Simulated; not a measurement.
# BiW: a trial structure relaxed

Aim: relax a trial structure of BiW and see where it ends.

Method: DFT PBE, scalar-relativistic, plane waves, PAW.

## Step 1: The starting structure

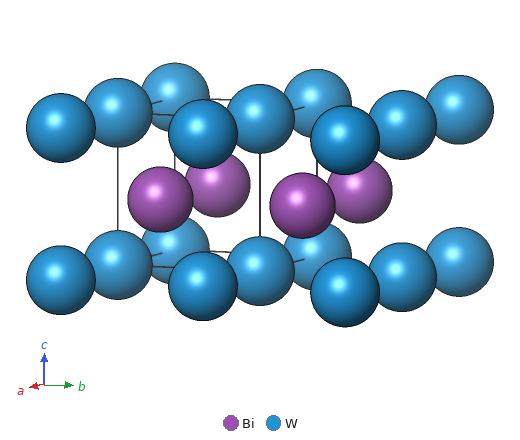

Start, viewed slightly off an axis; bismuth purple, tungsten blue. 2×2×1 cells are drawn. Atoms on the faces are drawn again on the opposite ones.

Coordinates:

```xyz
2
Lattice="3.6669 0.0000 0.0000 0.0000 3.6669 0.0000 0.0000 0.0000 3.6669" Properties=species:S:1:pos:R:3 pbc="T T T"
Bi    1.8334    1.8334    1.8334
W     0.0000    0.0000    0.0000
```

The cell is invented: species swapped into a database cell of BeRh (Pm-3m, No. 221), with W on the Be sites and Bi on the Rh sites. Lengths come from tabulated atomic sizes and are only a guess.

## Step 2: The guess as it stands, on a coarse mesh

File input.yaml:

```yaml
crystal:
  lattice:
    - [3.66687215, 0.0, 0.0]
    - [0.0, 3.66687215, 0.0]
    - [0.0, 0.0, 3.66687215]
  atoms:
    - { symbol: Bi, position: [0.5, 0.5, 0.5] }
    - { symbol: W, position: [0.0, 0.0, 0.0] }
basis:
  ecutwfc: 420
kpoints:
  mp_grid: { grid: [6, 6, 6] }
hamiltonian:
  xc: pbe
scf:
  occupations: { method: gaussian, width: 0.1 }
  lower_state_search: "off"
output:
  forces: true
  stress: true
  eigenvalues: true
```

The run is started by

```bash
$ dft run input.yaml --threads 1 --pin off --max-ram 2560MiB --backend cpu --events-out ev --progress --plain --runs-dir out
```

Output, cut to the lines that bear on the results:

```text
Warning: RAYON_NUM_THREADS=1 ignored (pool sized by the plan → 1); use --threads N
[...]
Pseudopotentials: kind: paw
Pseudopotential: Bi, paw, valence charge 15, recommended cutoff 420 eV (normal), Bi.paw
Pseudopotential: W, paw, valence charge 14, recommended cutoff 420 eV (normal), W.paw
Functional definition: PBE
[...]
Crystal: 2 atoms, lattice volume = 49.305 Å³
Basis set: ecut = 420 eV, 949 PW (Γ), exchange–correlation on 50×50×50 points (8 copies of the dense FFT grid, shifted against one another)
Bands: 19, of which v1, the nominal top of the filled ones, is band 15 counted from 1 (14 counted from 0)
Symmetry: 48 space group operations
Space group: Pm-3m (ITA 221), of the structure as read, at distance tolerance 3.7e-5 Å
k-points: 20 of 216
[...]
SCF iter   1: F=—  HF=-22778.385784 eV  |F-HF|=—  |Δ(HF+E_count)|=         —  Δρ=7.29e-3  dr2=1.67e-2  ethr=1.77e-3  ⟨swp⟩=5.3  Hψ=1691  notcnv=0
[...]
SCF iter   6: F=-22778.385513 eV  HF=-22778.385513 eV  |F-HF|=6.04e-9  |Δ(HF+E_count)|=   6.25e-8  Δρ=4.73e-6  dr2=1.21e-8  ethr=3.45e-10  ⟨swp⟩=6.7  Hψ=1700  notcnv=0
[...]
SCF converged after 6 iterations
Free energy (F): -22778.385513 eV
[...]
E sigma→0 (E₀):  -22778.372154 eV
Entropy (-TS):   -0.026719 eV (-13.360 meV/atom)
Fermi energy:    14.370493 eV
[...]
--- Forces (eV/Å), atoms counted from 1 ---
  atom   1  Bi     0.00000000    -0.00000000    -0.00000000
  atom   2  W     -0.00000000     0.00000000     0.00000000
[...]
--- Stress (GPa, compression-positive) ---
      -17.159191       0.000000       0.000000
        0.000000     -17.159191       0.000000
        0.000000       0.000000     -17.159191
  P = ⅓ Tr σ = -17.1592 GPa (-171.592 kbar)
--- Band table (eV; the first three rows and the last of 20) ---
  k-point 0: bands = ["-59.9051", "-24.0640", "-24.0640", "-24.0640", "-8.2372", "-8.2372", "-8.1474", "-8.1474", "-8.1474", "1.8014", "12.5359", "12.5359", "15.0218", "15.0218", "15.0218", "15.0706", "15.0706", "15.0706", "15.3243"]
[...]
```

It took 1.3 s on 1 thread of Arm Neoverse V1, shared host; peak memory 0.29 GiB.

From the probe: pressure -17.2 GPa, largest force 0.00 eV/Å, gap on this mesh none (metal). A cheap, loose relaxation comes first.

## Step 3: A loose first relaxation

Changes to input.yaml since step 2:

```diff
@@ -21 +21,6 @@
   eigenvalues: true
+relax:
+  adjacent_minimum: "off"
+  f_tol: 0.04
+  max_steps: 70
+  cell: { stress_tol: 0.4 }
```

The run is started by

```bash
$ dft run input.yaml --threads 1 --pin off --max-ram 2560MiB --backend cpu --events-out ev --progress --plain --runs-dir out
```

Output:

```text
Warning: RAYON_NUM_THREADS=1 ignored (pool sized by the plan → 1); use --threads N
Engine: dft, aarch64-unknown-linux-gnu
[... 4 set-up lines as earlier in the session ...]
  parameter kappa = 0.804
  parameter beta = 0.06672455060314922
  exchange = pbe_x(kappa = kappa, mu = beta*pi^2/3)
  correlation = pbe_c(beta = beta)
Crystal: 2 atoms, lattice volume = 49.305 Å³
Basis set: ecut = 420 eV, 949 PW (Γ), exchange–correlation on 50×50×50 points (8 copies of the dense FFT grid, shifted against one another)
Bands: 19, of which v1, the nominal top of the filled ones, is band 15 counted from 1 (14 counted from 0)
[... 2 set-up lines as earlier in the session ...]
k-points: 20 of 216
Non-local potential: Bi, projectors of the file, l = 0: 2, l = 1: 2, l = 2: 2, l = 3: 2
Non-local potential: W, projectors of the file, l = 0: 3, l = 1: 2, l = 2: 2, l = 3: 1
PAW form: soft (Blöchl's): semilocal exchange-correlation on the pseudo side does not see the compensation charge
PAW one-centre angular grid: Bi, 590 points (default); XC on 64 Gauss nodes
PAW one-centre angular grid: W, 590 points (default); XC on 64 Gauss nodes
Initial density: superposition of atomic densities (neutral atoms: chi_scale 0, normalization atom), corrected by the library's trained network
Initial wavefunctions: pseudopotential atomic-orbital guess
Functional: x = pbe(κ = 0.804, μ = 0.2195149727645171), c = pbe(β = 0.06672455060314922)
SCF iter   1: F=—  HF=-22778.385784 eV  |F-HF|=—  |Δ(HF+E_count)|=         —  Δρ=7.29e-3  dr2=1.67e-2  ethr=1.77e-3  ⟨swp⟩=5.3  Hψ=1691  notcnv=0
preconditioner: auto → Kerker (q_TF=auto, 2.497 Å⁻¹)  [metal: Δε(μ)=0.005 eV  Ē_g=15.073 eV  σ=0.100 eV  W_gap=0.03  n_scr=18 (ndim 8)  ℏωp=24.2 eV  f_vac=0.000  D(μ)=5.34/eV (n_scr^D=80)]
SCF iter   2: F=—  HF=-22778.385088 eV  |F-HF|=—  |Δ(HF+E_count)|=   6.96e-4  Δρ=3.75e-3  dr2=3.09e-3  ethr=5.77e-5  ⟨swp⟩=1.1  Hψ=542  notcnv=0
SCF iter   3: F=—  HF=-22778.385403 eV  |F-HF|=—  |Δ(HF+E_count)|=   3.15e-4  Δρ=9.45e-4  dr2=2.50e-4  ethr=1.07e-5  ⟨swp⟩=1.1  Hψ=378  notcnv=0
SCF iter   4: F=—  HF=-22778.385473 eV  |F-HF|=—  |Δ(HF+E_count)|=   7.05e-5  Δρ=1.55e-4  dr2=6.95e-6  ethr=8.63e-7  ⟨swp⟩=1.6  Hψ=419  notcnv=0
SCF iter   5: F=—  HF=-22778.385513 eV  |F-HF|=—  |Δ(HF+E_count)|=   4.02e-5  Δρ=2.11e-5  dr2=1.25e-7  ethr=2.40e-8  ⟨swp⟩=2.1  Hψ=486  notcnv=0
SCF iter   6: F=-22778.385513 eV  HF=-22778.385513 eV  |F-HF|=6.04e-9  |Δ(HF+E_count)|=   6.25e-8  Δρ=4.73e-6  dr2=1.21e-8  ethr=3.45e-10  ⟨swp⟩=6.7  Hψ=1700  notcnv=0
SCF 1 converged in 6 iterations: F = -22778.385513 eV  dr2 = 1.21e-8
relax step   1: F+E_penalty+E_count = -22778.38551346 eV  Δ(F+E_penalty+E_count) = +0.000e0 eV  max|allowed force component| = 3.668e-29 eV/Å  Δτ_max = 0.0000 Å  P = -17.159 GPa  Ω = 49.305 Å³  (6 SCF iters, dr2 threshold 1.00e-7 eV, accepted)
Crystal: 2 atoms, lattice volume = 42.440 Å³
Basis set: ecut = 420 eV, 799 PW (Γ), exchange–correlation on 50×50×50 points (8 copies of the dense FFT grid, shifted against one another)
Initial density: handed on by an earlier stage of this run
Initial wavefunctions: those handed on with the density
iter 1 solved again at ethr=4.13e-5 eV; its pass at ethr=3.10e-3 eV (dr2=1.20e-2 eV) is discarded
SCF iter   1: F=—  HF=-22778.909457 eV  |F-HF|=—  |Δ(HF+E_count)|=         —  Δρ=3.85e-3  dr2=1.22e-2  ethr=4.13e-5  ⟨swp⟩=1.9  Hψ=2197  notcnv=0
preconditioner: auto → Kerker (q_TF=auto, 2.561 Å⁻¹)  [metal: Δε(μ)=0.017 eV  Ē_g=15.809 eV  σ=0.100 eV  W_gap=0.10  n_scr=18 (ndim 8)  ℏωp=26.1 eV  f_vac=0.000  D(μ)=4.90/eV (n_scr^D=80)]
SCF iter   2: F=—  HF=-22778.907342 eV  |F-HF|=—  |Δ(HF+E_count)|=   2.12e-3  Δρ=2.42e-3  dr2=4.08e-3  ethr=4.13e-5  ⟨swp⟩=1.1  Hψ=383  notcnv=0
SCF iter   3: F=—  HF=-22778.906190 eV  |F-HF|=—  |Δ(HF+E_count)|=   1.15e-3  Δρ=5.39e-4  dr2=1.66e-4  ethr=1.41e-5  ⟨swp⟩=2.5  Hψ=528  notcnv=0
SCF iter   4: F=—  HF=-22778.906126 eV  |F-HF|=—  |Δ(HF+E_count)|=   6.41e-5  Δρ=7.74e-5  dr2=1.41e-6  ethr=5.73e-7  ⟨swp⟩=2.7  Hψ=595  notcnv=0
SCF iter   5: F=-22778.906126 eV  HF=-22778.906126 eV  |F-HF|=1.08e-8  |Δ(HF+E_count)|=   2.88e-7  Δρ=1.18e-5  dr2=3.10e-8  ethr=6.90e-10  ⟨swp⟩=6.9  Hψ=1826  notcnv=0
SCF 2 converged in 5 iterations: F = -22778.906126 eV  dr2 = 3.10e-8
relax step   2: F+E_penalty+E_count = -22778.90612581 eV  Δ(F+E_penalty+E_count) = -5.206e-1 eV  max|allowed force component| = 1.680e-29 eV/Å  Δτ_max = 0.0000 Å  P = -5.000 GPa  Ω = 42.440 Å³  energy of the carried Pulay correction = +1.849e-3 eV  (5 SCF iters, dr2 threshold 2.00e-7 eV, accepted)
Crystal: 2 atoms, lattice volume = 40.146 Å³
Basis set: ecut = 420 eV, 751 PW (Γ), exchange–correlation on 50×50×50 points (8 copies of the dense FFT grid, shifted against one another)
iter 1 solved again at ethr=1.55e-5 eV; its pass at ethr=3.10e-3 eV (dr2=4.48e-3 eV) is discarded
SCF iter   1: F=—  HF=-22778.927968 eV  |F-HF|=—  |Δ(HF+E_count)|=         —  Δρ=2.20e-3  dr2=4.52e-3  ethr=1.55e-5  ⟨swp⟩=1.2  Hψ=2347  notcnv=0
preconditioner: auto → none  [metal: Δε(μ)=0.031 eV  Ē_g=16.198 eV  σ=0.100 eV  W_gap=0.17  n_scr=6 (ndim 8)  ℏωp=26.9 eV  f_vac=0.000  D(μ)=4.76/eV (n_scr^D=80)]
SCF iter   2: F=—  HF=-22778.926857 eV  |F-HF|=—  |Δ(HF+E_count)|=   1.11e-3  Δρ=8.44e-4  dr2=5.18e-4  ethr=1.55e-5  ⟨swp⟩=2.0  Hψ=529  notcnv=0
SCF iter   3: F=—  HF=-22778.926719 eV  |F-HF|=—  |Δ(HF+E_count)|=   1.38e-4  Δρ=1.35e-4  dr2=9.57e-6  ethr=1.79e-6  ⟨swp⟩=2.0  Hψ=437  notcnv=0
SCF iter   4: F=—  HF=-22778.926760 eV  |F-HF|=—  |Δ(HF+E_count)|=   4.12e-5  Δρ=2.59e-5  dr2=8.42e-8  ethr=3.30e-8  ⟨swp⟩=2.5  Hψ=562  notcnv=0
iter 5 did not close the SCF: its close was put off for the readings that it lacked (scf_convergence_deferred on its scf_iter line)
SCF iter   5: F=-22778.926760 eV  HF=-22778.926760 eV  |F-HF|=9.02e-10  |Δ(HF+E_count)|=   1.01e-7  Δρ=3.23e-6  dr2=2.83e-9  ethr=2.90e-10  ⟨swp⟩=2.4  Hψ=641  notcnv=0
SCF iter   6: F=-22778.926760 eV  HF=-22778.926760 eV  |F-HF|=6.18e-11  |Δ(HF+E_count)|=  5.60e-10  Δρ=5.74e-7  dr2=4.49e-11  ethr=9.74e-12  ⟨swp⟩=1.5  Hψ=1133  notcnv=0
SCF 3 converged in 6 iterations: F = -22778.926760 eV  dr2 = 4.49e-11
relax step   3: F+E_penalty+E_count = -22778.92675979 eV  Δ(F+E_penalty+E_count) = -2.063e-2 eV  max|allowed force component| = 2.077e-29 eV/Å  Δτ_max = 0.0000 Å  P = +2.618 GPa  Ω = 40.146 Å³  energy of the carried Pulay correction = +2.531e-3 eV  (6 SCF iters, dr2 threshold 2.00e-7 eV, accepted)
Crystal: 2 atoms, lattice volume = 40.906 Å³
iter 1 solved again at ethr=2.16e-6 eV; its pass at ethr=3.10e-3 eV (dr2=6.25e-4 eV) is discarded
SCF iter   1: F=—  HF=-22778.932315 eV  |F-HF|=—  |Δ(HF+E_count)|=         —  Δρ=8.14e-4  dr2=6.54e-4  ethr=2.16e-6  ⟨swp⟩=2.1  Hψ=2188  notcnv=0
preconditioner: auto → none  [metal: Δε(μ)=0.025 eV  Ē_g=16.141 eV  σ=0.100 eV  W_gap=0.14  n_scr=6 (ndim 8)  ℏωp=26.6 eV  f_vac=0.000  D(μ)=4.79/eV (n_scr^D=80)]
SCF iter   2: F=—  HF=-22778.932159 eV  |F-HF|=—  |Δ(HF+E_count)|=   1.56e-4  Δρ=3.13e-4  dr2=7.60e-5  ethr=2.16e-6  ⟨swp⟩=2.1  Hψ=535  notcnv=0
SCF iter   3: F=—  HF=-22778.932197 eV  |F-HF|=—  |Δ(HF+E_count)|=   3.85e-5  Δρ=4.80e-5  dr2=1.21e-6  ethr=2.62e-7  ⟨swp⟩=2.0  Hψ=442  notcnv=0
iter 4 did not close the SCF: its close was put off for the readings that it lacked (scf_convergence_deferred on its scf_iter line)
SCF iter   4: F=-22778.932197 eV  HF=-22778.932197 eV  |F-HF|=1.31e-8  |Δ(HF+E_count)|=   1.86e-7  Δρ=9.88e-6  dr2=1.11e-8  ethr=4.17e-9  ⟨swp⟩=2.8  Hψ=623  notcnv=0
iter 5 did not close the SCF: its close was put off for the readings that it lacked (scf_convergence_deferred on its scf_iter line)
SCF iter   5: F=-22778.932197 eV  HF=-22778.932197 eV  |F-HF|=1.46e-11  |Δ(HF+E_count)|=   1.70e-8  Δρ=1.49e-6  dr2=5.19e-10  ethr=3.81e-11  ⟨swp⟩=2.1  Hψ=622  notcnv=0
SCF iter   6: F=-22778.932197 eV  HF=-22778.932197 eV  |F-HF|=3.64e-12  |Δ(HF+E_count)|=  2.26e-10  Δρ=2.24e-7  dr2=6.97e-12  ethr=1.79e-12  ⟨swp⟩=1.0  Hψ=1108  notcnv=0
SCF 4 converged in 6 iterations: F = -22778.932197 eV  dr2 = 6.97e-12
relax step   4: F+E_penalty+E_count = -22778.93219721 eV  Δ(F+E_penalty+E_count) = -5.437e-3 eV  max|allowed force component| = 3.300e-29 eV/Å  Δτ_max = 0.0000 Å  P = -0.179 GPa  Ω = 40.906 Å³  energy of the carried Pulay correction = +2.301e-3 eV  (6 SCF iters, dr2 threshold 2.00e-7 eV, accepted)
Basis set: ecut = 420 eV, 799 PW (Γ), exchange–correlation on 48×48×48 points (8 copies of the dense FFT grid, shifted against one another)
Initial wavefunctions: pseudopotential atomic-orbital guess (no wavefunctions were taken with the density)
iter 1 solved again at ethr=2.18e-8 eV; its pass at ethr=3.10e-3 eV (dr2=6.33e-6 eV) is discarded
SCF iter   1: F=—  HF=-22778.930215 eV  |F-HF|=—  |Δ(HF+E_count)|=         —  Δρ=3.04e-4  dr2=6.09e-6  ethr=2.18e-8  ⟨swp⟩=3.8  Hψ=2875  notcnv=0
preconditioner: auto → none  [metal: Δε(μ)=0.025 eV  Ē_g=16.123 eV  σ=0.100 eV  W_gap=0.14  n_scr=6 (ndim 8)  ℏωp=26.6 eV  f_vac=0.000  D(μ)=4.80/eV (n_scr^D=80)]
SCF iter   2: F=—  HF=-22778.930175 eV  |F-HF|=—  |Δ(HF+E_count)|=   4.02e-5  Δρ=1.45e-4  dr2=1.20e-6  ethr=2.10e-8  ⟨swp⟩=2.1  Hψ=509  notcnv=0
SCF iter   3: F=—  HF=-22778.930181 eV  |F-HF|=—  |Δ(HF+E_count)|=   5.89e-6  Δρ=1.93e-5  dr2=3.67e-8  ethr=4.15e-9  ⟨swp⟩=2.4  Hψ=587  notcnv=0
iter 4 did not close the SCF: its close was put off for the readings that it lacked (scf_convergence_deferred on its scf_iter line)
SCF iter   4: F=-22778.930181 eV  HF=-22778.930181 eV  |F-HF|=8.44e-10  |Δ(HF+E_count)|=   1.95e-8  Δρ=3.27e-6  dr2=1.22e-9  ethr=1.26e-10  ⟨swp⟩=2.4  Hψ=654  notcnv=0
iter 5 did not close the SCF: its close was put off for the readings that it lacked (scf_convergence_deferred on its scf_iter line)
SCF iter   5: F=-22778.930181 eV  HF=-22778.930181 eV  |F-HF|=2.18e-11  |Δ(HF+E_count)|=  8.08e-10  Δρ=3.70e-7  dr2=2.06e-11  ethr=4.21e-12  ⟨swp⟩=2.2  Hψ=535  notcnv=0
SCF iter   6: F=-22778.930181 eV  HF=-22778.930181 eV  |F-HF|=0.00e0  |Δ(HF+E_count)|=    0.00e0  Δρ=3.91e-8  dr2=5.44e-13  ethr=1.00e-12  ⟨swp⟩=3.0  Hψ=1158  notcnv=0
SCF 5 converged in 6 iterations: F = -22778.930181 eV  dr2 = 5.44e-13
relax step   5: F+E_penalty+E_count = -22778.93018083 eV  Δ(F+E_penalty+E_count) = +2.016e-3 eV  max|allowed force component| = 2.945e-29 eV/Å  Δτ_max = 0.0000 Å  P = -0.198 GPa  Ω = 40.906 Å³  stress off target by 1.98e-1 GPa  SCF on the basis re-selected at this cell (its energy is not comparable with the rows above)  (6 SCF iters)
basis re-selected at this cell: Δ(F+E_penalty+E_count) = +2.016e-3 eV, ΔP = -0.019 GPa vs the last step (what re-selecting the basis moved, of the pressure what is left beyond the Pulay correction that the steps carried, after the strain that the cell walked since its last selection, with what the two solves' SCF thresholds leave and, on support functions, any second-order correction that the steps lacked; it is no measure of the basis error at this ecutwfc). The dense FFT grid was sized anew with the basis: this SCF ran on 24×24×24 points, the steps before it on 25×25×25, so part of this shift can come from that change (see relax.cell in the input reference). This SCF's stress stands 1.98e-1 GPa from its target on what of the cell is left free (relax.cell.stress_tol is 4.00e-1 GPa) and its largest allowed force component is 2.95e-29 eV/Å (relax.f_tol is 4.00e-2 eV/Å): within both
SCF converged after 6 iterations
Free energy (F): -22778.930181 eV
Harris-Foulkes:  -22778.930181 eV  (|F-HF|=0.00e0)
Internal energy: -22778.906178 eV  (E = F + TS)
E sigma→0 (E₀):  -22778.918179 eV
Entropy (-TS):   -0.024003 eV (-12.001 meV/atom)
Fermi energy:    18.057393 eV
--- Per-component energies (eV) ---
  E_band       = -126.593216
  E_kinetic    = 753.493444
  E_local      = -1854.975578  (includes V_loc(G=0)·N_el)
  E_nonlocal   = 564.057892
  E_hartree    = 603.337918
  E_xc         = -416.402998
  E_vxc        = -381.159417  (∫ρ·V_xc dr)
  E_paw        = -19228.597874  (= ΣΔE_a)
  E_vpaw       = -414.684860  (= ΣTr[D̂ρ^β])
  E_aug_tail   = -0.000509  (compensation charges beyond the density's cutoff)
  E_ewald      = -3199.818473
  E_smearing   = -0.024003  (= −TS)
  E_closure    = 0.000000  (closes the sum)
  Σ components = -22778.930181   (vs F -22778.930181, Δ=0.00e0)
--- Forces (eV/Å), atoms counted from 1 ---
  atom   1  Bi    -0.00000000     0.00000000     0.00000000
  atom   2  W     -0.00000000     0.00000000    -0.00000000
  max |Σ_I F_I| component: 5.89e-29 eV/Å
--- Stress (GPa, compression-positive) ---
       -0.198271      -0.000000      -0.000000
       -0.000000      -0.198271      -0.000000
       -0.000000      -0.000000      -0.198271
  P = ⅓ Tr σ = -0.1983 GPa (-1.983 kbar)
--- Band table (eV; the first three rows and the last of 20) ---
  k-point 0: bands = ["-55.9324", "-20.1372", "-20.1372", "-20.1372", "-4.7295", "-4.7295", "-4.5549", "-4.5549", "-4.5549", "4.2257", "15.6527", "15.6527", "18.9723", "18.9723", "18.9723", "18.9753", "18.9753", "18.9753", "20.7637"]
  k-point 1: bands = ["-55.9317", "-20.1611", "-20.1357", "-20.1357", "-4.7259", "-4.6843", "-4.5650", "-4.5650", "-4.5524", "4.5977", "14.6959", "15.7200", "17.4423", "17.4423", "17.7994", "18.9538", "20.9119", "20.9119", "22.9753"]
  k-point 2: bands = ["-55.9305", "-20.2084", "-20.1326", "-20.1326", "-4.7187", "-4.5938", "-4.5851", "-4.5851", "-4.5473", "5.5916", "12.0527", "15.8641", "16.4438", "16.4438", "18.8881", "18.9168", "23.1883", "23.1883", "24.2364"]
  k-point 19: bands = ["-55.9250", "-20.2117", "-20.2117", "-20.2117", "-4.6481", "-4.6481", "-4.6481", "-4.4410", "-4.4410", "9.2346", "12.7600", "12.7600", "12.7600", "20.3374", "20.3374", "20.6372", "20.6372", "20.6372", "21.8397"]
--- Relaxed structure (4 steps of the walk, 4 accepted, 1 SCFs on fresh bases) ---
  F+E_penalty+E_count = -22778.93018083 eV   max|allowed force component| = 2.945e-29 eV/Å   (the final SCF, on the basis selected at the relaxed cell)
  cell:  # Å, volume = 40.9056 Å³
    - [3.4455701608089004, -2.0463005659114378e-33, 9.30866139787164e-34]
    - [-1.950004068692076e-33, 3.4455701608089004, 3.209883240645393e-35]
    - [9.30866139787164e-34, 3.209883240645393e-35, 3.4455701608089004]
  atoms:
    - { symbol: Bi, position: [0.49999999999999994, 0.49999999999999994, 0.49999999999999994] }
    - { symbol: W, position: [7.002989162073592e-35, 2.7355426414453374e-36, 6.565302339446915e-36] }
```

Run time: 6.8 s. Hardware: 1 thread of Arm Neoverse V1, shared host; peak memory 0.31 GiB.

The steps of the relaxation:

```
step  E - E(step 1) (eV/cell)  largest force component (eV/Å)  pressure (GPa)  volume (Å³)
   1                   0.0000                          0.0000          -17.16        49.30
   2                  -0.5206                          0.0000           -5.00        42.44
   3                  -0.5412                          0.0000            2.62        40.15
   4                  -0.5467                          0.0000           -0.18        40.91
   5                  -0.5447                          0.0000           -0.20        40.91
```

Step 1 is the start. Step 5 repeats the geometry before it on a plane-wave basis chosen anew for that cell, so its energy need not be comparable with the rows above.

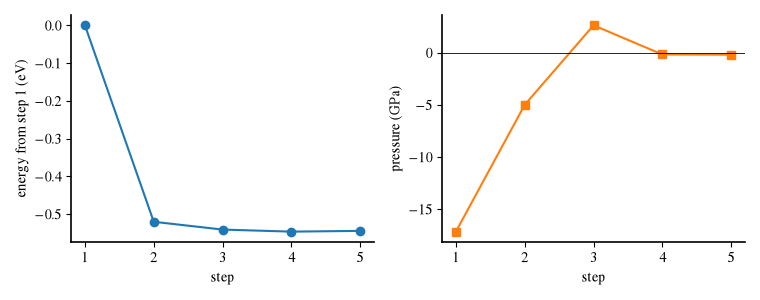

Energy and pressure along the relaxation.

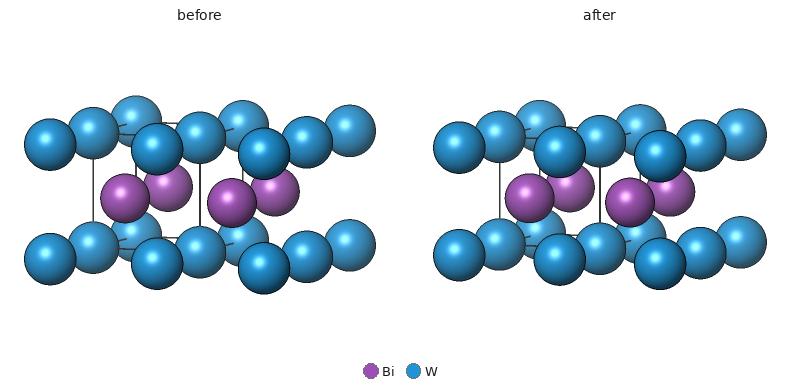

Before and after, at one scale.

|  | before | after | change |
| --- | --- | --- | --- |
| a (Å) | 3.667 | 3.446 | -6.0 % |
| b (Å) | 3.667 | 3.446 | -6.0 % |
| c (Å) | 3.667 | 3.446 | -6.0 % |
| volume (Å³/atom) | 24.65 | 20.45 | -17.0 % |
| shortest distance (Å) | 3.176 | 2.984 | -6.0 % |
| space group (0.01 Å) | Pm-3m | Pm-3m | same |

Forces and stress were held to the start's 48 operations: a distortion of lower symmetry was not tested.

[end of part 1 of 2]
